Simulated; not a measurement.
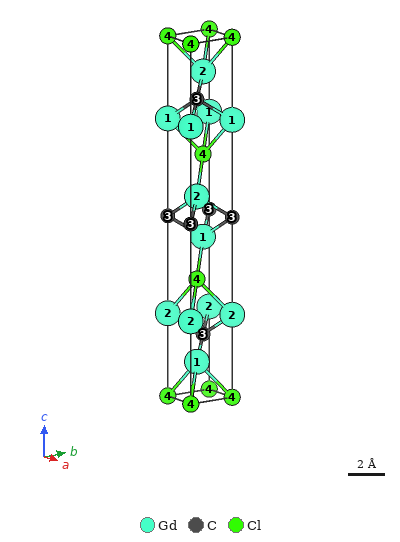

Figure 1. The input geometry (ball-and-stick view of the cell 3 times as large as that of the calculation, set on its symmetry axes, seen slightly off an axis; atoms are numbered from 1 in the order of the input). An atom can appear more than once, as a periodic image.

# Gd2CCl: single-point calculation

- system: Gd2CCl (R-3m, 4 atoms in the cell)
- method: DFT, PBE, PAW with the program's default frozen-core files, scalar-relativistic, spin-polarised

The structure derives from a Materials Project entry. It belongs to a series of runs on one base structure; here: free moments from the typed start, PAW files. Figures and captions count atoms from 1; the log counts them from 0 in places.

**The program's output**
```
basis.fft_grid_basis auto: the FFT boxes are laid along the combinations [[1, -1, 0], [0, 1, 0], [0, -1, 1]] of the cell's own vectors, 3.697, 7.182 and 3.697 Å long. The dense box has 25×50×25 points. Along the cell's own vectors, as sized, it would have 50×50×50, 4.00 times as many. Of the 12 symmetry operations that the crystal satisfies within crystal.symmetry.tolerance (time reversal apart; of a slab, those that keep its plane) the dense box along the cell's own vectors carries 12, and the one as laid loses 8 of those. basis.fft_grid_basis: typed keeps the cell's own vectors: state it where this run's energies or levels are differenced outside the engine with another run's, or held beside a run that keeps those vectors. Those combinations have planes normal to reciprocal vector 3, as the cell's own vectors have. Each planar average written beside output.write_density, output.write_potential has a row for each plane of the box: 25. The volumetric files lie along those combinations, not along the cell's own vectors: a cube or XSF file states them, and fields.json those of NumPy files.
Engine: dft, x86_64-unknown-linux-gnu
Pseudopotentials: kind: paw
Pseudopotential: Gd, paw, valence charge 18, recommended cutoff 420 eV (normal), Gd.paw
Pseudopotential: C, paw, valence charge 4, recommended cutoff 420 eV (normal), C.paw
Pseudopotential: Cl, paw, valence charge 7, recommended cutoff 420 eV (normal), Cl.paw
Functional definition: PBE
  parameter kappa = 0.804
  parameter beta = 0.06672455060314922
  exchange = pbe_x(kappa = kappa, mu = beta*pi^2/3)
  correlation = pbe_c(beta = beta)
Crystal: 4 atoms, lattice volume = 81.176 Å³
Basis set: ecut = 420 eV, 1571 PW (Γ), FFT grids on a1−a2, a2, −a2+a3, exchange–correlation on 50×100×50 points (8 copies of the dense FFT grid, shifted against one another)
Bands: 37, of which v1, the nominal top of the filled ones, is band 24 counted from 1 (23 counted from 0)
Symmetry: 12 space group operations
Space group: R-3m (ITA 166), of the structure as read, at distance tolerance 4.3e-5 Å
Magnetic group: BNS 166.97 (UNI 1327), of the structure as read, at distance tolerance 4.3e-5 Å
k-points: 65 of 512
Non-local potential: Gd, projectors of the file, l = 0: 3, l = 1: 2, l = 2: 2, l = 3: 3
Non-local potential: C, projectors of the file, l = 0: 2, l = 1: 2, l = 2: 1
Non-local potential: Cl, projectors of the file, l = 0: 2, l = 1: 2, l = 2: 2
PAW form: soft (Blöchl's): semilocal exchange-correlation on the pseudo side does not see the compensation charge
PAW one-centre angular grid: Gd, 590 points (default); XC on 64 Gauss nodes
PAW one-centre angular grid: C, 110 points (default); XC on 64 Gauss nodes
PAW one-centre angular grid: Cl, 110 points (default); XC on 64 Gauss nodes
Initial density: superposition of atomic densities (chi_scale 0.1, normalization cell, long waves kept (reshape's long-wave potential 0.24 eV rms))
Starting moments: Σ|m| = 14 μB on 2 of 4 sites
Initial wavefunctions: pseudopotential atomic-orbital guess
Functional: x = pbe(κ = 0.804, μ = 0.2195149727645171), c = pbe(β = 0.06672455060314922)
SCF iter   1: F=—  HF=-20014.494425 eV  |F-HF|=—  |Δ(HF+E_count)|=         —  Δρ=8.91e-2 (↑8.78e-2 ↓8.91e-2)  dr2=1.32e2  dr2_m=8.01e-2  M=13.455 μB ∫|m|=13.582 μB  β_m=0.30  ethr=3.10e-3  ⟨swp⟩=5.3  Hψ=17729  notcnv=0
Mixer restart at iter 1: flushing history
preconditioner: auto → Kerker (q_TF=auto, 2.491 Å⁻¹)  [metal: Δε(μ)=0.004 eV  Ē_g=11.587 eV  σ=0.100 eV  W_gap=0.01  n_scr=28 (ndim 8)  ℏωp=27.0 eV  f_vac=0.000  D(μ)=4.63/eV (n_scr^D=42)]
spin=Collinear: Kerker preconditioning applied to the charge; magnetization (m = ρ↑ − ρ↓) channel mixes plain (no charge-response kernel on spin).
SCF iter   2: F=—  HF=-20005.039651 eV  |F-HF|=—  |Δ(HF+E_count)|=    9.45e0  Δρ=4.04e-2 (↑3.86e-2 ↓4.04e-2)  dr2=3.05e1  dr2_m=1.13e-1  M=13.493 μB ∫|m|=13.736 μB  β_m=0.41  ethr=3.10e-3  ⟨swp⟩=3.4  Hψ=10472  notcnv=0  defer=32
SCF iter   3: F=—  HF=-20001.911980 eV  |F-HF|=—  |Δ(HF+E_count)|=    3.13e0  Δρ=2.16e-2 (↑2.06e-2 ↓2.16e-2)  dr2=9.71e0  dr2_m=6.50e-2  M=13.684 μB ∫|m|=13.822 μB  β_m=0.50  ethr=3.10e-3  ⟨swp⟩=3.3  Hψ=10138  notcnv=0  defer=133
SCF iter   4: F=—  HF=-20000.343864 eV  |F-HF|=—  |Δ(HF+E_count)|=    1.57e0  Δρ=1.44e-2 (↑1.41e-2 ↓1.44e-2)  dr2=3.76e0  dr2_m=1.17e-2  M=13.874 μB ∫|m|=14.009 μB  β_m=0.65  ethr=3.10e-3  ⟨swp⟩=4.2  Hψ=8429  notcnv=0  defer=126
SCF iter   5: F=—  HF=-19999.500200 eV  |F-HF|=—  |Δ(HF+E_count)|=   8.44e-1  Δρ=7.80e-3 (↑7.80e-3 ↓6.84e-3)  dr2=6.95e-1  dr2_m=2.12e-3  M=14.080 μB ∫|m|=14.245 μB  β_m=0.64  ethr=3.10e-3  ⟨swp⟩=4.8  Hψ=10356  notcnv=0  defer=110
SCF iter   6: F=—  HF=-19999.323318 eV  |F-HF|=—  |Δ(HF+E_count)|=   1.77e-1  Δρ=4.45e-3 (↑4.45e-3 ↓4.25e-3)  dr2=2.32e-1  dr2_m=1.06e-3  M=14.179 μB ∫|m|=14.371 μB  β_m=0.79  ethr=1.48e-3  ⟨swp⟩=4.8  Hψ=7891  notcnv=0  defer=73
SCF iter   7: F=—  HF=-19999.283672 eV  |F-HF|=—  |Δ(HF+E_count)|=         —  Δρ=2.21e-3 (↑2.04e-3 ↓2.21e-3)  dr2=5.78e-2  dr2_m=1.88e-4  M=14.232 μB ∫|m|=14.451 μB  β_m=0.79  ethr=4.94e-4  ⟨swp⟩=4.0  Hψ=7410  notcnv=0  defer=65
Mixer restart at iter 7: flushing history
SCF iter   8: F=—  HF=-19999.278466 eV  |F-HF|=—  |Δ(HF+E_count)|=   5.21e-3  Δρ=1.32e-3 (↑1.18e-3 ↓1.32e-3)  dr2=2.44e-2  dr2_m=1.83e-4  M=14.229 μB ∫|m|=14.451 μB  β_m=0.73  ethr=1.23e-4  ⟨swp⟩=2.7  Hψ=6780  notcnv=0  defer=48
SCF iter   9: F=—  HF=-19999.275244 eV  |F-HF|=—  |Δ(HF+E_count)|=   3.22e-3  Δρ=9.25e-4 (↑9.25e-4 ↓8.64e-4)  dr2=9.58e-3  dr2_m=6.05e-6  M=14.225 μB ∫|m|=14.449 μB  β_m=0.73  ethr=5.19e-5  ⟨swp⟩=2.7  Hψ=7185  notcnv=0  defer=44
SCF iter  10: F=—  HF=-19999.272777 eV  |F-HF|=—  |Δ(HF+E_count)|=   2.47e-3  Δρ=5.40e-4 (↑5.40e-4 ↓4.83e-4)  dr2=2.05e-3  dr2_m=2.20e-6  M=14.225 μB ∫|m|=14.452 μB  β_m=0.77  ethr=2.04e-5  ⟨swp⟩=2.7  Hψ=9058  notcnv=0  defer=44
SCF iter  11: F=—  HF=-19999.272475 eV  |F-HF|=—  |Δ(HF+E_count)|=   3.03e-4  Δρ=2.79e-4 (↑1.69e-4 ↓2.79e-4)  dr2=2.70e-4  dr2_m=1.83e-5  M=14.226 μB ∫|m|=14.452 μB  β_m=0.88  ethr=4.35e-6  ⟨swp⟩=2.5  Hψ=8144  notcnv=0  defer=44
SCF iter  12: F=—  HF=-19999.272506 eV  |F-HF|=—  |Δ(HF+E_count)|=   3.10e-5  Δρ=8.18e-5 (↑4.02e-5 ↓8.18e-5)  dr2=1.71e-5  dr2_m=1.56e-6  M=14.227 μB ∫|m|=14.454 μB  β_m=0.94  ethr=5.74e-7  ⟨swp⟩=2.5  Hψ=7100  notcnv=0  defer=45
SCF iter  13: F=—  HF=-19999.272506 eV  |F-HF|=—  |Δ(HF+E_count)|=   4.52e-7  Δρ=2.18e-5 (↑2.18e-5 ↓1.87e-5)  dr2=8.27e-7  dr2_m=1.40e-8  M=14.228 μB ∫|m|=14.454 μB  β_m=0.97  ethr=3.63e-8  ⟨swp⟩=2.1  Hψ=8022  notcnv=0  defer=43
SCF iter  14: F=—  HF=-19999.272506 eV  |F-HF|=—  |Δ(HF+E_count)|=   3.38e-7  Δρ=5.45e-6 (↑5.45e-6 ↓4.71e-6)  dr2=1.76e-7  dr2_m=1.85e-9  M=14.227 μB ∫|m|=14.454 μB  β_m=0.99  ethr=1.76e-9  ⟨swp⟩=2.0  Hψ=8567  notcnv=0  defer=43
SCF iter  15: F=-19999.272506 eV  HF=-19999.272506 eV  |F-HF|=5.39e-9  |Δ(HF+E_count)|=   3.44e-9  Δρ=1.89e-6 (↑1.35e-6 ↓1.89e-6)  dr2=1.52e-8  dr2_m=3.06e-10  M=14.227 μB ∫|m|=14.454 μB  ethr=2.13e-10  ⟨swp⟩=13.7  Hψ=40947  notcnv=0
SCF 1 converged in 15 iterations: F = -19999.272506 eV  dr2 = 1.52e-8
  greatest PAW one-centre occupation: 0.999 electrons in one spin orbital (limit 2), on the Gd atom at site 1 (counted from 0), in its partial waves of l = 0
```

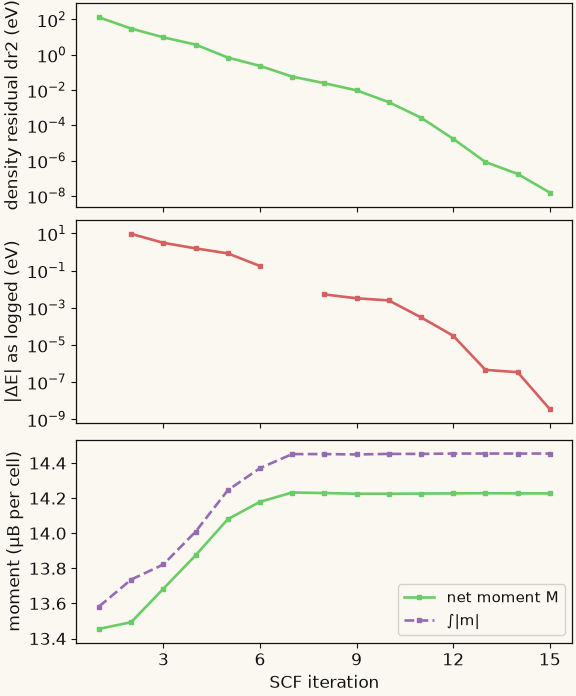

Figure 2. Convergence of the self-consistent field: density residual dr2, size of the energy change and magnetic moment against the SCF iteration. The residual falls at every step. The net moment goes from 13.5 to 14.2 μB per cell.

```
SCF converged after 15 iterations
Magnetization: 14.2275 μB (30.6137 up, 16.3863 down)
Absolute magnetization: 14.4541 μB (∫|ρ↑−ρ↓|, with the PAW one-centre terms)
Spin contamination: 0.0405 ħ² per cell (⟨S²⟩ above its minimum at these occupations)
Per-site moments (μB) at R_I (Å): [(6.878477506285024, 1.0292993702603912), (6.878477506285025, 1.0292993702603919), (-0.10710118032792297, 1.0292993702603912), (0.0020567949271277732, 1.2457640680677007)]
Free energy (F): -19999.272506 eV
Harris-Foulkes:  -19999.272506 eV  (|F-HF|=5.39e-9)
Internal energy: -19999.207541 eV  (E = F + TS)
E sigma→0 (E₀):  -19999.240024 eV
Entropy (-TS):   -0.064965 eV (-16.241 meV/atom)
Fermi energy:    13.278281 eV
--- Per-component energies (eV) ---
  E_band       = 27.154428
  E_kinetic    = 1059.465988
  E_local      = -4603.747872  (includes V_loc(G=0)·N_el)
  E_nonlocal   = 632.113840
  E_hartree    = 1920.257629
  E_xc         = -624.914038
  E_vxc        = -691.775215  (∫ρ·V_xc dr)
  E_paw        = -13656.030312  (= ΣΔE_a)
  E_vpaw       = -209.414364  (= ΣTr[D̂ρ^β])
  E_aug_tail   = 0.000094  (compensation charges beyond the density's cutoff)
  E_ewald      = -4726.352871
  E_smearing   = -0.064965  (= −TS)
  E_closure    = 0.000000  (closes the sum)
  Σ components = -19999.272506   (vs F -19999.272506, Δ=0.00e0)
--- Forces (eV/Å), atoms counted from 1 ---
  atom   1  Gd     0.00000000     0.00000000    -0.21279171
  atom   2  Gd     0.00000000    -0.00000000     0.21279171
  atom   3  C     -0.00000000     0.00000000     0.00000000
  atom   4  Cl     0.00000000    -0.00000000    -0.00000000
  max |Σ_I F_I| component: 6.31e-30 eV/Å
--- Stress (GPa, compression-positive) ---
        0.463994       0.000000       0.000000
        0.000000       0.463994      -0.000000
       -0.000000      -0.000000       1.060631
  P = ⅓ Tr σ = 0.6629 GPa (6.629 kbar)
--- Band table (eV; the first three rows and the last of 130) ---
  k-point 0 ↑: bands = ["-31.6860", "-31.6075", "-9.6789", "-8.9475", "-8.9475", "-8.9394", "-8.8417", "-8.8417", "-4.8625", "3.9473", "6.0607", "7.6826", "7.6826", "8.6837", "8.7686", "8.7686", "8.7888", "8.8214", "8.8214", "8.8405", "8.8684", "8.9055", "8.9055", "8.9259", "8.9259", "8.9683", "8.9768", "10.3401", "11.5987", "11.5987", "14.1708", "14.2718", "14.3341", "14.3341", "15.7621", "15.7621", "16.9871"]
  k-point 1 ↑: bands = ["-31.6785", "-31.6054", "-9.6420", "-9.0714", "-8.9756", "-8.9292", "-8.8946", "-8.8475", "-4.8136", "4.0174", "6.1525", "7.3970", "7.6247", "8.6990", "8.7677", "8.7735", "8.7986", "8.8302", "8.8321", "8.8553", "8.8719", "8.9047", "8.9135", "8.9191", "8.9214", "8.9550", "8.9795", "10.4604", "11.1523", "11.6201", "13.8316", "14.4204", "14.7075", "14.8342", "15.5871", "15.7987", "16.8258"]
  k-point 2 ↑: bands = ["-31.6595", "-31.6011", "-9.5613", "-9.2706", "-9.0885", "-9.0369", "-8.9117", "-8.8673", "-4.7074", "4.1877", "6.2986", "6.7211", "7.4880", "8.7090", "8.7801", "8.8142", "8.8241", "8.8385", "8.8584", "8.8608", "8.8897", "8.8963", "8.9084", "8.9160", "8.9265", "8.9274", "8.9896", "10.6575", "10.9088", "11.6566", "13.0888", "14.6483", "15.1707", "15.5623", "15.7054", "16.2066", "17.0802"]
  k-point 64 ↓: bands = ["-28.6230", "-28.5255", "-7.4698", "-7.0228", "-6.6562", "-6.6562", "-6.5374", "-6.5374", "-4.5511", "3.8576", "6.7406", "7.7930", "7.7930", "9.7393", "11.2439", "11.2439", "13.5977", "13.8785", "13.8808", "13.9600", "13.9600", "14.0054", "14.0873", "14.0873", "14.0920", "14.0920", "14.1801", "14.1801", "14.2349", "14.2500", "14.9520", "15.6206", "15.6206", "15.9196", "17.4078", "17.4078", "17.7171"]
```

**File v_z.tsv**
```
# z_ang	v_es[eV]	v_tot_up[eV]	v_tot_dn[eV]
# format = dft-planar-average/11
# xc	pbe
# density_cutoff_ev	1680
# datasets	Gd=:simpson_from_first_knot:soft	C=:simpson_from_first_knot:soft	Cl=:simpson_from_first_knot:soft
# lattice	1.848534038	1.067251624	6.857720782
# lattice	-1.848534038	1.067251624	6.857720782
# lattice	0.000000000	-2.134503249	6.857720782
# sites	4
# site	64	0.000000000	0.000000000	15.851911052
# site	64	0.000000000	0.000000000	4.721251294
# site	6	0.000000000	0.000000000	10.286581173
# site	17	0.000000000	0.000000000	0.000000000
0.000000	3.830580e0	-7.440768e0	-6.999143e0
0.287289	3.969987e0	-7.291053e0	-6.865823e0
0.574578	4.339763e0	-6.894374e0	-6.508542e0
0.861868	4.855910e0	-6.343954e0	-5.998527e0
1.149157	5.487651e0	-5.678110e0	-5.362217e0
1.436446	6.207982e0	-4.894782e0	-4.604220e0
1.723735	6.896008e0	-4.073870e0	-3.806857e0
2.011025	7.387565e0	-3.383525e0	-3.133729e0
2.298314	7.589990e0	-2.937321e0	-2.698285e0
2.585603	7.552524e0	-2.715531e0	-2.477524e0
2.872892	7.414619e0	-2.610562e0	-2.364840e0
3.160182	7.274007e0	-2.558407e0	-2.301498e0
3.447471	7.178311e0	-2.553419e0	-2.285552e0
3.734760	7.178311e0	-2.553419e0	-2.285552e0
4.022049	7.274007e0	-2.558407e0	-2.301498e0
4.309338	7.414619e0	-2.610562e0	-2.364840e0
4.596628	7.552524e0	-2.715531e0	-2.477524e0
4.883917	7.589990e0	-2.937321e0	-2.698285e0
5.171206	7.387565e0	-3.383525e0	-3.133729e0
5.458495	6.896008e0	-4.073870e0	-3.806857e0
5.745785	6.207982e0	-4.894782e0	-4.604220e0
6.033074	5.487651e0	-5.678110e0	-5.362217e0
6.320363	4.855910e0	-6.343954e0	-5.998527e0
6.607652	4.339763e0	-6.894374e0	-6.508542e0
6.894942	3.969987e0	-7.291053e0	-6.865823e0
```

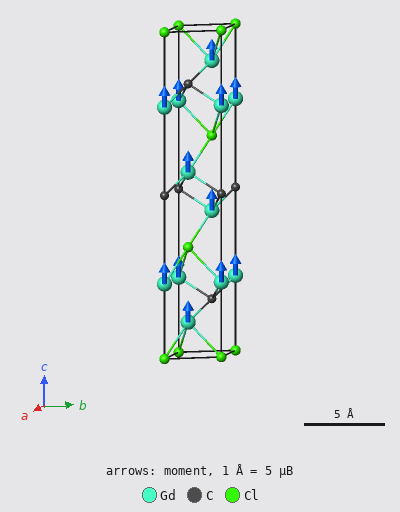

Figure 3. Magnetic moments of the sites as blue arrows (ball-and-stick view of the cell 3 times as large as that of the calculation, set on its symmetry axes, seen slightly off an axis); small moments hardly show. The run is collinear, so the axis drawn is arbitrary. Site moments: Gd1, Gd2 (6.88 μB); C3 (−0.11 μB). They are counted near the atoms and needn't add up to the moment of the cell. Atoms are counted from 1 in the order of the input.

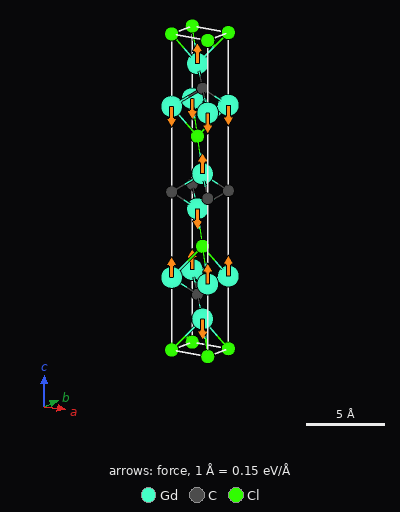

Figure 4. Forces on the atoms as orange arrows (ball-and-stick view of the cell 3 times as large as that of the calculation, set on its symmetry axes, seen slightly off an axis). The largest act on Gd1, Gd2 (0.21 eV/Å). Atoms are counted from 1 in the order of the input and aren't labelled in the picture. The geometry is not a stationary point of this energy.

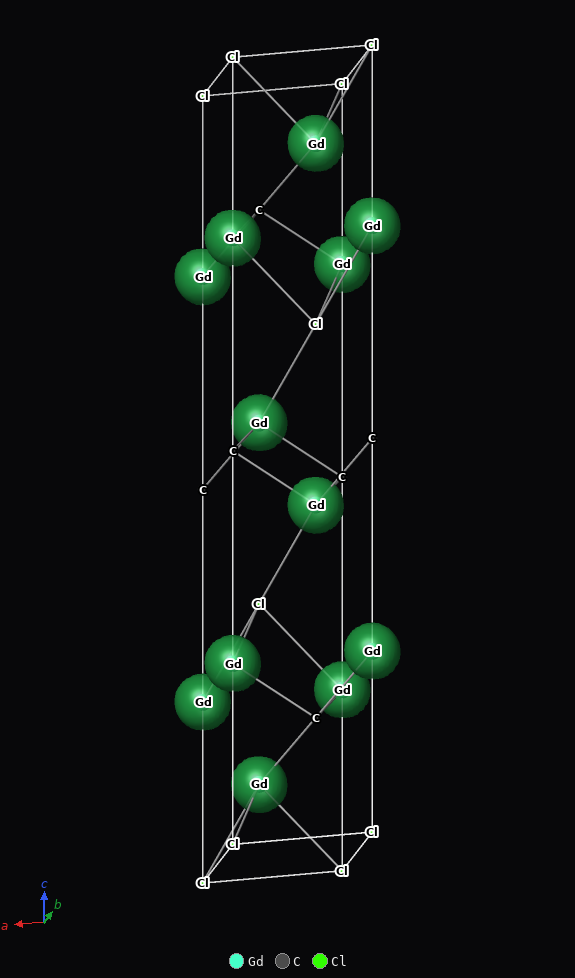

Figure 5. Isosurfaces of the magnetisation density (up minus down) at +1 (green) and −1 e/Å³ (red), seen at an oblique angle. Sticks mark near contacts. The outline is the cell set on symmetry axes. The cell of the calculation (4 atoms) carries 14.2 μB net. Only one sign reaches the isovalue. The fields are those of the smooth PAW valence density.

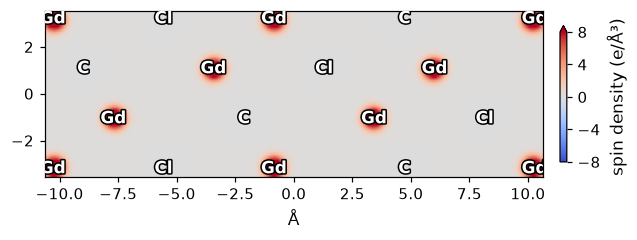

Figure 6. Spin density on the (110) plane of the conventional cell. The cell of the calculation (4 atoms) carries 14.2 μB net.

This output came from the following input.

**Input**
```yaml
crystal:
  lattice:
    - [1.8485340378, 1.0672516243, 6.8577207822]
    - [-1.8485340378, 1.0672516243, 6.8577207822]
    - [0.0, -2.1345032486, 6.8577207822]
  atoms:
    - { symbol: Gd, position: [0.77051407, 0.77051407, 0.77051407], spin: 7.0 }
    - { symbol: Gd, position: [0.22948593, 0.22948593, 0.22948593], spin: 7.0 }
    - { symbol: C, position: [0.5, 0.5, 0.5] }
    - { symbol: Cl, position: [0.0, 0.0, 0.0] }
magnetization:
  spin_polarized: true
kpoints:
  mp_grid: { grid: [8, 8, 8] }
scf:
  occupations: { method: fermi_dirac, width: 0.1 }
hamiltonian:
  xc: pbe
  pseudopotentials: { kind: paw }
output:
  forces: true
  stress: true
  eigenvalues: true
  write_density: true
  write_potential: true
  elf: true
  volumetric_format: npy
```

Run as:
```bash
dft run input.yaml --threads 2 --pin off --max-ram 6144MiB --backend cpu --events-out ev --progress --plain --runs-dir out
```

**Results in brief**

```tsv
quantity	value
outcome	converged
space group (tolerance 0.01 Å)	R-3m (166)
electrons treated	47
free energy	−19999.2725 eV
Fermi energy	13.278 eV
net moment of the cell	14.23 μB
integrated absolute moment	14.45 μB
pressure	0.66 GPa
largest force (length of the vector)	0.213 eV/Å
hardware	2 threads of Intel Xeon @ 2.50GHz (Skylake/Cascade Lake), 32 GiB of memory available, shared host
wall time	33 s (CPU time 60 s)
peak memory	0.65 GiB
```
